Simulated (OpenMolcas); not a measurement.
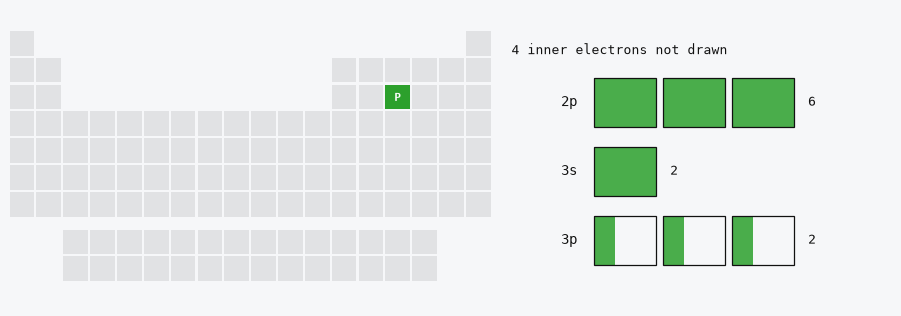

Left, the place of phosphorus in the periodic table; right, the outer shells of the leading configuration of the lowest level: a box for each of the 2l + 1 orbitals, shaded by the share of the shell that is filled, with the electron count at the right.

# P⁺: multiconfigurational calculation (part 1 of 2)

- system: P⁺.
- method: state-averaged RASSCF, active space 4 electrons in the shells 3s 3p 3d; RAS3 3d with at most 2 electrons, basis ANO-RCC-VQZP, DKH4 scalar Hamiltonian, spin-orbit coupling by RASSI with atomic mean-field integrals (OpenMolcas)

The input:
```
&GATEWAY
Coord
1

P 0.0 0.0 0.0
Basis=ANO-RCC-VQZP
Group=XYZ
NoMove
AngMom=0.0 0.0 0.0
AMFI
&SEWARD
Relativistic=R04O02
&RASSCF
FileOrb=start.orb
Symmetry=1
Spin=3
nActEl=4 0 0
Inactive=2 3
Ras2=1 3
CIRoot=6 6 1
SDav=6
CIMx=300
Iter=120 100
PrWF=0.3
OrbListing=Nothing
MaxOrb=0
Atom
>>> COPY $Project.JobIph JOBPRE
&RASSCF
FileOrb=start.orb
Symmetry=1
Spin=3
nActEl=4 0 2
Inactive=2 3
Ras2=1 3
Ras3=5 0
CIRoot=6 6 1
SDav=211
CIMx=300
Iter=120 100
PrWF=0.3
OrbListing=Nothing
MaxOrb=0
Thrs=2.0e-7 1.0e-1 5.0e-4
Atom
>>> COPY $Project.JobIph JOB001
&RASSCF
FileOrb=start.orb
Symmetry=1
Spin=1
nActEl=4 0 2
Inactive=2 3
Ras2=1 3
Ras3=5 0
CIRoot=24 24 1
SDav=192
CIMx=300
Iter=120 100
PrWF=0.3
OrbListing=Nothing
MaxOrb=0
Thrs=2.0e-7 1.0e-1 5.0e-4
Atom
CIOnly
>>> COPY $Project.JobIph JOB002
&RASSCF
FileOrb=start.orb
Symmetry=2
Spin=5
nActEl=4 0 2
Inactive=2 3
Ras2=1 3
Ras3=5 0
CIRoot=1 1 1
SDav=36
CIMx=300
Iter=120 100
PrWF=0.3
OrbListing=Nothing
MaxOrb=0
Thrs=2.0e-7 1.0e-1 5.0e-4
Atom
>>> COPY $Project.JobIph JOB003
&RASSCF
FileOrb=start.orb
Symmetry=2
Spin=3
nActEl=4 0 2
Inactive=2 3
Ras2=1 3
Ras3=5 0
CIRoot=21 21 1
SDav=174
CIMx=300
Iter=120 100
PrWF=0.3
OrbListing=Nothing
MaxOrb=0
Thrs=2.0e-7 1.0e-1 5.0e-4
Atom
CIOnly
>>> COPY $Project.JobIph JOB004
&RASSCF
FileOrb=start.orb
Symmetry=2
Spin=1
nActEl=4 0 2
Inactive=2 3
Ras2=1 3
Ras3=5 0
CIRoot=20 20 1
SDav=138
CIMx=300
Iter=120 100
PrWF=0.3
OrbListing=Nothing
MaxOrb=0
Thrs=2.0e-7 1.0e-1 5.0e-4
Atom
CIOnly
>>> COPY $Project.JobIph JOB005
&RASSI
NrOfJobIphs=5 6 6 1 8 8
1 2 3 4 5 6
1 2 3 4 5 6
1
1 2 3 4 5 6 7 8
1 2 3 4 5 6 7 8
IphNames
JOB001
JOB002
JOB003
JOB004
JOB005
EJob
SpinOrbit
DIPRint=1.0
SOCoupling=1000.0
Subsets=2
MEES
Property=10
'ANGMOM' 1 'ANGMOM' 2 'ANGMOM' 3 'MLTPL  1' 1 'MLTPL  1' 2 'MLTPL  1' 3
'AMFI' 1 'AMFI' 2 'AMFI' 3 'MLTPL  2' 6
SOProperty=3
'ANGMOM' 1 'ANGMOM' 2 'ANGMOM' 3
```

The file start.orb holds starting orbitals from an earlier step. A driver script formed the levels outside the program, from RASSI's spin-orbit matrix and the active-space energies, averaged over the components of each term or state.

Command:
```bash
OMP_NUM_THREADS=1 MOLCAS_MEM=2252 MOLCAS_PROJECT=a pymolcas a.inp > a.log  # once for each step of the input, in one work folder
```

Log (extracts):
```
--- SEWARD ---
Basis set label: P.ANO-RCC...6S5P3D2F1G.

      Electronic valence basis set:
      ------------------
      Associated Effective Charge  15.000000 au
      Associated Actual Charge     15.000000 au
      Nuclear Model: Point charge

      Shell  nPrim  nBasis  Cartesian Spherical Contaminant
         s      17       6        X
         p      12       5        X
         d       5       3                 X
         f       4       2                 X
         g       2       1                 X
Relativistic=R04O02
                  Relativistic Douglas-Kroll-Hess integrals:
                    - DKH order of Hamiltonian: 4
                    - DKH order of Properties : 2
--- RASSCF ---
Wave function specifications:
      -----------------------------

      Number of closed shell electrons          10
      Number of electrons in active shells       4
      Max number of holes in RAS1 space          0
      Max nr of electrons in RAS3 space          2
      Number of inactive orbitals                5
      Number of active orbitals                  9
      Number of secondary orbitals              45
      Spin quantum number                      1.0
      State symmetry                             1
Orbital specifications:
      -----------------------

      Symmetry species                           1   2
                                                ag  au
      Frozen orbitals                            0   0
      Inactive orbitals                          2   3
      Active orbitals                            6   3
      RAS1 orbitals                              0   0
      RAS2 orbitals                              1   3
      RAS3 orbitals                              5   0
      Secondary orbitals                        22  23
      Deleted orbitals                           0   0
      Number of basis functions                 30  29
      Number of CSFs                           211
      Number of root(s) required                 6
      Iter CI   SX   CI       RASSCF       Energy    max ROT     max BLB   max BLB  Level Ln srch  Step   QN
          iter iter root      energy       change     param      element    value   shift minimum  type update
 Nr of preliminary CI iterations:   1
        1   1    4    0  -340.91181452    0.00E+00   2.44E-06    3  10 1 -1.75E-06   0.00   0.00    SX    NO
        2   1    4    0  -340.91181452   -1.05E-11   7.98E-07    3  10 1  5.23E-07   0.00   0.00    SX    NO
        3   1    3    0  -340.91181452   -7.96E-13   2.67E-07    3  10 1 -1.87E-07   0.00   0.00    SX    NO
        4   1    2    0  -340.91181452   -2.27E-13   9.24E-08    3   9 1  6.64E-08   0.00   0.00    SX    NO
      Convergence after  4 iterations
        5   1    2    0  -340.91181452    1.14E-13   9.24E-08    3   9 1 -3.89E-08   0.00   0.00    SX    NO
      Natural orbitals and occupation numbers for root  1
      sym 1:   1.922814   0.012995   0.012995   0.009696   0.008361   0.009696
      sym 2:   0.988482   0.046481   0.988482
      Natural orbitals and occupation numbers for root  2
      sym 1:   1.922814   0.009696   0.008361   0.012995   0.012995   0.009696
      sym 2:   0.046481   0.988482   0.988482
      Natural orbitals and occupation numbers for root  3
      sym 1:   1.922814   0.009696   0.012995   0.009696   0.012995   0.008361
      sym 2:   0.988482   0.988482   0.046481
::    RASSCF root number  1 Total energy:   -341.22795921
::    RASSCF root number  2 Total energy:   -341.22795921
::    RASSCF root number  3 Total energy:   -341.22795921
::    RASSCF root number  4 Total energy:   -340.59566983
::    RASSCF root number  5 Total energy:   -340.59566983
::    RASSCF root number  6 Total energy:   -340.59566983
--- RASSCF ---
Wave function specifications:
      -----------------------------

      Number of closed shell electrons          10
      Number of electrons in active shells       4
      Max number of holes in RAS1 space          0
      Max nr of electrons in RAS3 space          2
      Number of inactive orbitals                5
      Number of active orbitals                  9
      Number of secondary orbitals              45
      Spin quantum number                      0.0
      State symmetry                             1
Orbital specifications:
      -----------------------

      Symmetry species                           1   2
                                                ag  au
      Frozen orbitals                            0   0
      Inactive orbitals                          2   3
      Active orbitals                            6   3
      RAS1 orbitals                              0   0
      RAS2 orbitals                              1   3
      RAS3 orbitals                              5   0
      Secondary orbitals                        22  23
      Deleted orbitals                           0   0
      Number of basis functions                 30  29
      Number of CSFs                           192
      Number of root(s) required                24
      Iter CI   SX   CI       RASSCF       Energy    max ROT     max BLB   max BLB  Level Ln srch  Step   QN
          iter iter root      energy       change     param      element    value   shift minimum  type update
 Nr of preliminary CI iterations:   1
        1   1    0    0  -340.63744348    0.00E+00   0.00E+00    3  10 1 -1.51E-02*  0.00   0.00    SX    NO
      Natural orbitals and occupation numbers for root  1
      sym 1:   1.925568   0.007221   0.005471   0.005155   0.015303   0.026048
      sym 2:   1.187638   0.722789   0.104807
      Natural orbitals and occupation numbers for root  2
      sym 1:   1.925568   0.006814   0.016057   0.025702   0.005458   0.005169
      sym 2:   1.211065   0.124713   0.679456
      Natural orbitals and occupation numbers for root  3
      sym 1:   1.925568   0.005165   0.005461   0.006904   0.015881   0.025787
      sym 2:   0.119848   1.205845   0.689540
::    RASSCF root number  1 Total energy:   -341.17645555
::    RASSCF root number  2 Total energy:   -341.17645555
::    RASSCF root number  3 Total energy:   -341.17645555
::    RASSCF root number  4 Total energy:   -341.17645555
::    RASSCF root number  5 Total energy:   -341.17645555
::    RASSCF root number  6 Total energy:   -341.11332314
::    RASSCF root number  7 Total energy:   -340.55940318
::    RASSCF root number  8 Total energy:   -340.55940318
::    RASSCF root number  9 Total energy:   -340.55940318
::    RASSCF root number 10 Total energy:   -340.55940318
::    RASSCF root number 11 Total energy:   -340.55940318
::    RASSCF root number 12 Total energy:   -340.44416611
::    RASSCF root number 13 Total energy:   -340.43317041
::    RASSCF root number 14 Total energy:   -340.43317041
::    RASSCF root number 15 Total energy:   -340.43317041
::    RASSCF root number 16 Total energy:   -340.43317041
::    RASSCF root number 17 Total energy:   -340.43317041
::    RASSCF root number 18 Total energy:   -340.43317041
::    RASSCF root number 19 Total energy:   -340.43317041
::    RASSCF root number 20 Total energy:   -340.43317041
::    RASSCF root number 21 Total energy:   -340.43317041
::    RASSCF root number 22 Total energy:   -340.38777563
::    RASSCF root number 23 Total energy:   -340.38777563
::    RASSCF root number 24 Total energy:   -340.38777563
--- RASSCF ---
Wave function specifications:
      -----------------------------

      Number of closed shell electrons          10
      Number of electrons in active shells       4
      Max number of holes in RAS1 space          0
      Max nr of electrons in RAS3 space          2
      Number of inactive orbitals                5
      Number of active orbitals                  9
      Number of secondary orbitals              45
      Spin quantum number                      2.0
      State symmetry                             2
Orbital specifications:
      -----------------------

      Symmetry species                           1   2
                                                ag  au
      Frozen orbitals                            0   0
      Inactive orbitals                          2   3
      Active orbitals                            6   3
      RAS1 orbitals                              0   0
      RAS2 orbitals                              1   3
      RAS3 orbitals                              5   0
      Secondary orbitals                        22  23
      Deleted orbitals                           0   0
      Number of basis functions                 30  29
      Number of CSFs                            36
      Number of root(s) required                 1
      Iter CI   SX   CI       RASSCF       Energy    max ROT     max BLB   max BLB  Level Ln srch  Step   QN
          iter iter root      energy       change     param      element    value   shift minimum  type update
 Nr of preliminary CI iterations:   1
        1   1    3    1  -341.04839242    0.00E+00  -4.88E-07    3   9 1  2.49E-07   0.00   0.00    SX    NO
        2   1    2    1  -341.04839242   -6.82E-13   7.50E-08    3  10 1 -8.40E-08   0.00   0.00    SX    NO
        3   1    1    1  -341.04839242    2.27E-13   0.00E+00    3  11 1 -5.33E-08   0.00   0.00    SX    NO
        4   1    1    1  -341.04839242   -2.84E-13   0.00E+00    3  11 1 -5.33E-08   0.00   0.00    SX    NO
      Convergence after  4 iterations
        5   1    1    1  -341.04839242    1.14E-13   0.00E+00    3  11 1 -5.33E-08   0.00   0.00    SX    NO
      Natural orbitals and occupation numbers for root  1
      sym 1:   1.000000   0.006997   0.006997   0.006997   0.006997   0.006997
      sym 2:   0.988338   0.988338   0.988338
::    RASSCF root number  1 Total energy:   -341.04839242
--- RASSCF ---
Wave function specifications:
      -----------------------------

      Number of closed shell electrons          10
      Number of electrons in active shells       4
      Max number of holes in RAS1 space          0
      Max nr of electrons in RAS3 space          2
      Number of inactive orbitals                5
      Number of active orbitals                  9
      Number of secondary orbitals              45
      Spin quantum number                      1.0
      State symmetry                             2
Orbital specifications:
      -----------------------

      Symmetry species                           1   2
                                                ag  au
      Frozen orbitals                            0   0
      Inactive orbitals                          2   3
      Active orbitals                            6   3
      RAS1 orbitals                              0   0
      RAS2 orbitals                              1   3
      RAS3 orbitals                              5   0
      Secondary orbitals                        22  23
      Deleted orbitals                           0   0
      Number of basis functions                 30  29
      Number of CSFs                           174
      Number of root(s) required                21
      Iter CI   SX   CI       RASSCF       Energy    max ROT     max BLB   max BLB  Level Ln srch  Step   QN
          iter iter root      energy       change     param      element    value   shift minimum  type update
 Nr of preliminary CI iterations:   1
        1   1    0    0  -340.76344675    0.00E+00   0.00E+00    3   9 1 -2.79E-02*  0.00   0.00    SX    NO
      Natural orbitals and occupation numbers for root  1
      sym 1:   1.116510   0.096317   0.007934   0.032413   0.015232   0.028334
      sym 2:   0.874640   0.879131   0.949490
      Natural orbitals and occupation numbers for root  2
      sym 1:   1.116510   0.095569   0.023463   0.038031   0.007962   0.015204
      sym 2:   0.948666   0.885317   0.869277
      Natural orbitals and occupation numbers for root  3
      sym 1:   1.116511   0.015045   0.052020   0.008120   0.014396   0.090648
      sym 2:   0.900718   0.859294   0.943248
::    RASSCF root number  1 Total energy:   -340.93513425
::    RASSCF root number  2 Total energy:   -340.93513425
::    RASSCF root number  3 Total energy:   -340.93513425
::    RASSCF root number  4 Total energy:   -340.93513425
::    RASSCF root number  5 Total energy:   -340.93513425
::    RASSCF root number  6 Total energy:   -340.87281089
::    RASSCF root number  7 Total energy:   -340.87281089
::    RASSCF root number  8 Total energy:   -340.87281089
::    RASSCF root number  9 Total energy:   -340.71995831
::    RASSCF root number 10 Total energy:   -340.71995831
::    RASSCF root number 11 Total energy:   -340.71995831
::    RASSCF root number 12 Total energy:   -340.71995831
::    RASSCF root number 13 Total energy:   -340.71995831
::    RASSCF root number 14 Total energy:   -340.71995831
::    RASSCF root number 15 Total energy:   -340.71995831
::    RASSCF root number 16 Total energy:   -340.70655018
::    RASSCF root number 17 Total energy:   -340.61145882
::    RASSCF root number 18 Total energy:   -340.61145882
::    RASSCF root number 19 Total energy:   -340.61145882
::    RASSCF root number 20 Total energy:   -340.57882147
::    RASSCF root number 21 Total energy:   -340.57882147
--- RASSCF ---
Wave function specifications:
      -----------------------------

      Number of closed shell electrons          10
      Number of electrons in active shells       4
      Max number of holes in RAS1 space          0
      Max nr of electrons in RAS3 space          2
      Number of inactive orbitals                5
      Number of active orbitals                  9
      Number of secondary orbitals              45
      Spin quantum number                      0.0
      State symmetry                             2
Orbital specifications:
      -----------------------

      Symmetry species                           1   2
                                                ag  au
      Frozen orbitals                            0   0
      Inactive orbitals                          2   3
      Active orbitals                            6   3
      RAS1 orbitals                              0   0
      RAS2 orbitals                              1   3
      RAS3 orbitals                              5   0
      Secondary orbitals                        22  23
      Deleted orbitals                           0   0
      Number of basis functions                 30  29
      Number of CSFs                           138
      Number of root(s) required                20
      Iter CI   SX   CI       RASSCF       Energy    max ROT     max BLB   max BLB  Level Ln srch  Step   QN
          iter iter root      energy       change     param      element    value   shift minimum  type update
 Nr of preliminary CI iterations:   1
        1   1    0    0  -340.63404634    0.00E+00   0.00E+00    3   9 1 -3.23E-02*  0.00   0.00    SX    NO
      Natural orbitals and occupation numbers for root  1
      sym 1:   1.439334   0.009604   0.339280   0.008193   0.080477   0.108131
      sym 2:   0.813902   0.588497   0.612582
      Natural orbitals and occupation numbers for root  2
      sym 1:   1.439332   0.036056   0.320180   0.171651   0.006845   0.010954
      sym 2:   0.797268   0.667906   0.549808
      Natural orbitals and occupation numbers for root  3
      sym 1:   1.439331   0.035181   0.006814   0.319367   0.010986   0.173339
      sym 2:   0.669376   0.796560   0.549047
::    RASSCF root number  1 Total energy:   -340.83594214
::    RASSCF root number  2 Total energy:   -340.83594214
::    RASSCF root number  3 Total energy:   -340.83594214
::    RASSCF root number  4 Total energy:   -340.83594214
::    RASSCF root number  5 Total energy:   -340.83594214
::    RASSCF root number  6 Total energy:   -340.68680089
::    RASSCF root number  7 Total energy:   -340.68680089
::    RASSCF root number  8 Total energy:   -340.68680089
::    RASSCF root number  9 Total energy:   -340.59683095
::    RASSCF root number 10 Total energy:   -340.59683095
::    RASSCF root number 11 Total energy:   -340.59683095
::    RASSCF root number 12 Total energy:   -340.59683095
::    RASSCF root number 13 Total energy:   -340.59683095
::    RASSCF root number 14 Total energy:   -340.49380839
::    RASSCF root number 15 Total energy:   -340.49380839
::    RASSCF root number 16 Total energy:   -340.49380839
::    RASSCF root number 17 Total energy:   -340.49380839
::    RASSCF root number 18 Total energy:   -340.49380839
::    RASSCF root number 19 Total energy:   -340.49380839
::    RASSCF root number 20 Total energy:   -340.49380839
```

(Continued in part 2.) Outcome of the run: converged.

Timing: the OpenMolcas run behind this took 23 s on one thread (processor not recorded).
